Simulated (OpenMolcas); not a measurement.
**Multiconfigurational calculation, with input and output: Au⁵⁺**

Au⁵⁺. Computed at this level: state-averaged SS-CASPT2, IPEA shift 0, real shift 0.4 hartree, closed shells 4f 5s 5p correlated, active space 6 electrons in the shell 5d, basis ANO-R1, X2C scalar Hamiltonian, spin-orbit coupling by RASSI with atomic mean-field integrals (OpenMolcas).

## The input
```
&GATEWAY
Coord
1

Au 0.0 0.0 0.0
Basis=ANO-R1
Group=XYZ
NoMove
AngMom=0.0 0.0 0.0
AMFI
&SEWARD
&RASSCF
FileOrb=start.orb
Symmetry=1
Spin=5
nActEl=6 0 0
Inactive=15 19
Ras2=5 0
CIRoot=5 5 1
SDav=5
CIMx=300
Iter=120 100
PrWF=0.3
OrbListing=Nothing
MaxOrb=0
Atom
>>> COPY $Project.JobIph JOB001
&RASSCF
FileOrb=start.orb
Symmetry=1
Spin=3
nActEl=6 0 0
Inactive=15 19
Ras2=5 0
CIRoot=45 45 1
SDav=45
CIMx=300
Iter=120 100
PrWF=0.3
OrbListing=Nothing
MaxOrb=0
Atom
>>> COPY $Project.JobIph JOB002
&RASSCF
FileOrb=start.orb
Symmetry=1
Spin=1
nActEl=6 0 0
Inactive=15 19
Ras2=5 0
CIRoot=50 50 1
SDav=50
CIMx=300
Iter=120 100
PrWF=0.3
OrbListing=Nothing
MaxOrb=0
Atom
>>> COPY $Project.JobIph JOB003
&RASSI
NrOfJobIphs=3 5 35 13
1 2 3 4 5
1 2 3 4 5 6 7 8 9 10 11 12 13 14 15 16 17 18 19 20 21 22 23 24 25 26 27
28 29 30 31 32 33 34 35
1 2 3 4 5 6 7 8 9 10 11 12 13
IphNames
JOB001
JOB002
JOB003
EJob
SpinOrbit
DIPRint=1.0
SOCoupling=1000.0
Subsets=2
MEES
Property=10
'ANGMOM' 1 'ANGMOM' 2 'ANGMOM' 3 'MLTPL  1' 1 'MLTPL  1' 2 'MLTPL  1' 3
'AMFI' 1 'AMFI' 2 'AMFI' 3 'MLTPL  2' 6
SOProperty=3
'ANGMOM' 1 'ANGMOM' 2 'ANGMOM' 3
>>> COPY JOB001 $Project.JobIph
&CASPT2
Multistate=5 1 2 3 4 5
Frozen=14 9
IPEA=0.0
Shift=0.4
MaxIter=60
WThr=0.0 0.3 0.05
PrWF=0.5
NoMix
>>> COPY JOB002 $Project.JobIph
&CASPT2
Multistate=35 1 2 3 4 5 6 7 8 9 10 11 12 13 14 15 16 17 18 19 20 21 22
23 24 25 26 27 28 29 30 31 32 33 34 35
Frozen=14 9
IPEA=0.0
Shift=0.4
MaxIter=60
WThr=0.0 0.3 0.05
PrWF=0.5
NoMix
>>> COPY JOB003 $Project.JobIph
&CASPT2
Multistate=13 1 2 3 4 5 6 7 8 9 10 11 12 13
Frozen=14 9
IPEA=0.0
Shift=0.4
MaxIter=60
WThr=0.0 0.3 0.05
PrWF=0.5
NoMix
```

The file start.orb holds starting orbitals from an earlier step. A driver script formed the levels outside the program, from RASSI's spin-orbit matrix and the CASPT2 energies (for multi-state variants, the effective Hamiltonian), averaged over the components of each term or state. The log and the time are those of the CASPT2 step.

Run as:
```bash
OMP_NUM_THREADS=1 MOLCAS_MEM=2252 MOLCAS_PROJECT=a pymolcas a.inp > a.log  # once for each step of the input, in one work folder
```

## Output (extracts)
```
--- CASPT2 ---
Orbital specifications:
      -----------------------

      Symmetry species                           1   2
                                                ag  au
      Frozen orbitals                           14   9
      Inactive orbitals                          1  10
      Active orbitals                            5   0
      Secondary orbitals                         7  10
      Deleted orbitals                           0   0
      Number of basis functions                 27  29
Type of calculation                        MS-CASPT2
      Fock operator                              state-specific
      IPEA shift                                 0.00
      Real shift                                 0.40
      Imaginary shift                            0.00
      The input orbitals will be transformed to quasi-canonical
Reference energy:      -19003.0067048324
      E2 (Non-variational):      -0.2416440785
      Shift correction:          -0.0156965641
      E2 (Variational):          -0.2573406426
      Total energy:          -19003.2640454750
      Residual norm:              0.0000006473
      Reference weight:           0.96224
      Contributions to the CASPT2 correlation energy
      Active & Virtual Only:         -0.0632105852
      One Inactive Excited:          -0.1084277707
      Two Inactive Excited:          -0.0700057225
Reference energy:      -19003.0067048324
      E2 (Non-variational):      -0.2416382369
      Shift correction:          -0.0156910283
      E2 (Variational):          -0.2573292652
      Total energy:          -19003.2640340976
      Residual norm:              0.0000006345
      Reference weight:           0.96225
      Contributions to the CASPT2 correlation energy
      Active & Virtual Only:         -0.0632039496
      One Inactive Excited:          -0.1084285091
      Two Inactive Excited:          -0.0700057781
::    CASPT2 Root  1     Total energy: -19003.26404548
::    CASPT2 Root  2     Total energy: -19003.26403410
::    CASPT2 Root  3     Total energy: -19003.26403265
::    CASPT2 Root  4     Total energy: -19003.26404729
::    CASPT2 Root  5     Total energy: -19003.26403343
::    MS-CASPT2 Root  1     Total energy: -19003.26404761
::    MS-CASPT2 Root  2     Total energy: -19003.26404593
::    MS-CASPT2 Root  3     Total energy: -19003.26403481
::    MS-CASPT2 Root  4     Total energy: -19003.26403329
::    MS-CASPT2 Root  5     Total energy: -19003.26403131
--- CASPT2 ---
Orbital specifications:
      -----------------------

      Symmetry species                           1   2
                                                ag  au
      Frozen orbitals                           14   9
      Inactive orbitals                          1  10
      Active orbitals                            5   0
      Secondary orbitals                         7  10
      Deleted orbitals                           0   0
      Number of basis functions                 27  29
Type of calculation                        MS-CASPT2
      Fock operator                              state-specific
      IPEA shift                                 0.00
      Real shift                                 0.40
      Imaginary shift                            0.00
      The input orbitals will be transformed to quasi-canonical
Reference energy:      -19002.9133766823
      E2 (Non-variational):      -0.2454942870
      Shift correction:          -0.0160454932
      E2 (Variational):          -0.2615397803
      Total energy:          -19003.1749164626
      Residual norm:              0.0000002607
      Reference weight:           0.96143
      Contributions to the CASPT2 correlation energy
      Active & Virtual Only:         -0.0618346910
      One Inactive Excited:          -0.1160154082
      Two Inactive Excited:          -0.0676441878
Reference energy:      -19002.9133766823
      E2 (Non-variational):      -0.2455792999
      Shift correction:          -0.0160589645
      E2 (Variational):          -0.2616382644
      Total energy:          -19003.1750149467
      Residual norm:              0.0000002551
      Reference weight:           0.96140
      Contributions to the CASPT2 correlation energy
      Active & Virtual Only:         -0.0618884606
      One Inactive Excited:          -0.1160476404
      Two Inactive Excited:          -0.0676431989
::    CASPT2 Root  1     Total energy: -19003.17491646
::    CASPT2 Root  2     Total energy: -19003.17501495
::    CASPT2 Root  3     Total energy: -19003.17495481
::    CASPT2 Root  4     Total energy: -19003.17495272
::    CASPT2 Root  5     Total energy: -19003.17494405
::    CASPT2 Root  6     Total energy: -19003.17500485
::    CASPT2 Root  7     Total energy: -19003.17491088
::    CASPT2 Root  8     Total energy: -19003.17500573
::    CASPT2 Root  9     Total energy: -19003.17496365
::    CASPT2 Root 10     Total energy: -19003.17497698
::    CASPT2 Root 11     Total energy: -19003.17499633
::    CASPT2 Root 12     Total energy: -19003.17496251
::    CASPT2 Root 13     Total energy: -19003.17496251
::    CASPT2 Root 14     Total energy: -19003.17496251
::    CASPT2 Root 15     Total energy: -19003.16932239
::    CASPT2 Root 16     Total energy: -19003.16915687
::    CASPT2 Root 17     Total energy: -19003.16893018
::    CASPT2 Root 18     Total energy: -19003.16915364
::    CASPT2 Root 19     Total energy: -19003.16926441
::    CASPT2 Root 20     Total energy: -19003.16931775
::    CASPT2 Root 21     Total energy: -19003.16914802
::    CASPT2 Root 22     Total energy: -19003.15738531
::    CASPT2 Root 23     Total energy: -19003.15695751
::    CASPT2 Root 24     Total energy: -19003.15713304
::    CASPT2 Root 25     Total energy: -19003.15700651
::    CASPT2 Root 26     Total energy: -19003.15724914
::    CASPT2 Root 27     Total energy: -19003.15744732
::    CASPT2 Root 28     Total energy: -19003.15709849
::    CASPT2 Root 29     Total energy: -19003.15724964
::    CASPT2 Root 30     Total energy: -19003.15708136
--- CASPT2 ---
Orbital specifications:
      -----------------------

      Symmetry species                           1   2
                                                ag  au
      Frozen orbitals                           14   9
      Inactive orbitals                          1  10
      Active orbitals                            5   0
      Secondary orbitals                         7  10
      Deleted orbitals                           0   0
      Number of basis functions                 27  29
Type of calculation                        MS-CASPT2
      Fock operator                              state-specific
      IPEA shift                                 0.00
      Real shift                                 0.40
      Imaginary shift                            0.00
      The input orbitals will be transformed to quasi-canonical
Reference energy:      -19002.8668014452
      E2 (Non-variational):      -0.2463339204
      Shift correction:          -0.0161144277
      E2 (Variational):          -0.2624483480
      Total energy:          -19003.1292497933
      Residual norm:              0.0000001774
      Reference weight:           0.96127
      Contributions to the CASPT2 correlation energy
      Active & Virtual Only:         -0.0610717754
      One Inactive Excited:          -0.1188894660
      Two Inactive Excited:          -0.0663726790
Reference energy:      -19002.8668014452
      E2 (Non-variational):      -0.2460466577
      Shift correction:          -0.0160689195
      E2 (Variational):          -0.2621155772
      Total energy:          -19003.1289170224
      Residual norm:              0.0000001884
      Reference weight:           0.96138
      Contributions to the CASPT2 correlation energy
      Active & Virtual Only:         -0.0609465601
      One Inactive Excited:          -0.1187583864
      Two Inactive Excited:          -0.0663417111
::    CASPT2 Root  1     Total energy: -19003.12924979
::    CASPT2 Root  2     Total energy: -19003.12891702
::    CASPT2 Root  3     Total energy: -19003.12922312
::    CASPT2 Root  4     Total energy: -19003.12825549
::    CASPT2 Root  5     Total energy: -19003.12874686
::    CASPT2 Root  6     Total energy: -19003.12857051
::    CASPT2 Root  7     Total energy: -19003.12845784
::    CASPT2 Root  8     Total energy: -19003.12841437
::    CASPT2 Root  9     Total energy: -19003.12849049
::    CASPT2 Root 10     Total energy: -19003.12919222
::    CASPT2 Root 11     Total energy: -19003.12876321
::    CASPT2 Root 12     Total energy: -19003.12851934
::    CASPT2 Root 13     Total energy: -19003.12822350
::    MS-CASPT2 Root  1     Total energy: -19003.12939714
::    MS-CASPT2 Root  2     Total energy: -19003.12929578
::    MS-CASPT2 Root  3     Total energy: -19003.12917787
::    MS-CASPT2 Root  4     Total energy: -19003.12900739
::    MS-CASPT2 Root  5     Total energy: -19003.12894129
::    MS-CASPT2 Root  6     Total energy: -19003.12874013
::    MS-CASPT2 Root  7     Total energy: -19003.12865312
::    MS-CASPT2 Root  8     Total energy: -19003.12856088
::    MS-CASPT2 Root  9     Total energy: -19003.12844647
::    MS-CASPT2 Root 10     Total energy: -19003.12836661
::    MS-CASPT2 Root 11     Total energy: -19003.12829473
::    MS-CASPT2 Root 12     Total energy: -19003.12821212
::    MS-CASPT2 Root 13     Total energy: -19003.12793023
```

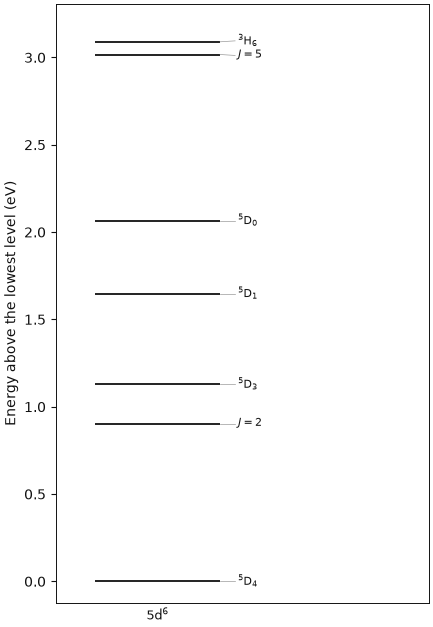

Fig. 1: Level diagram of Au⁵⁺. The lowest level is 5d⁶ ⁵D₄. The first excited level, 5d⁶ J = 2 (even, mixed, level 2), lies at 0.904 eV. All levels drawn have even parity, so no electric dipole line joins them. The leading LS term holds 74 % of a level on average, 82 % of the ground level. The ground level has g = 1.455. Spin-orbit coupling puts the ground level 1.61 eV below the lowest spin-free term.

```tsv
Configuration	Level	E (eV)	Landé g
5d⁶	⁵D₄	0	1.455
5d⁶	J = 2 (even, mixed)	0.9036	1.469
5d⁶	⁵D₃	1.128	1.457
5d⁶	⁵D₁	1.648	1.440
5d⁶	⁵D₀	2.066	–
5d⁶	J = 5 (even, mixed)	3.017	1.122
5d⁶	³H₆	3.090	1.136
```

## Summary

- outcome: converged; degenerate states are split by up to 225 cm⁻¹
- lowest level: 5d⁶ ⁵D₄
- first excited level: 5d⁶ J = 2 (even, mixed, level 2), 7,288 cm⁻¹
- energy of the lowest spin-free term: −19003.26404 hartree
- energy of the lowest spin-orbit level: −19003.32316 hartree
- CASPT2 correlation energy: −0.2573 hartree
- largest spread among components of a term: 225.2 cm⁻¹
- lowest reference weight: 0.958
- hardware: 1 thread of Arm Neoverse V2, 24 GiB of memory available, shared host
- wall time: 6.5 s

## Remarks

The components of ¹I, which symmetry makes degenerate, are split by 225 cm⁻¹ in CASPT2, and those of 2 more by over 50 cm⁻¹. This is an artefact; the levels of such states rest on averages and are uncertain by about as much. The run is of multi-state type; this report uses its single-state energies. To bear in mind: small basis contracted for the neutral atom, rough for a high charge; only configurations of the active space are included; spin-free states above about 33,000 cm⁻¹ are left out of the spin-orbit step.
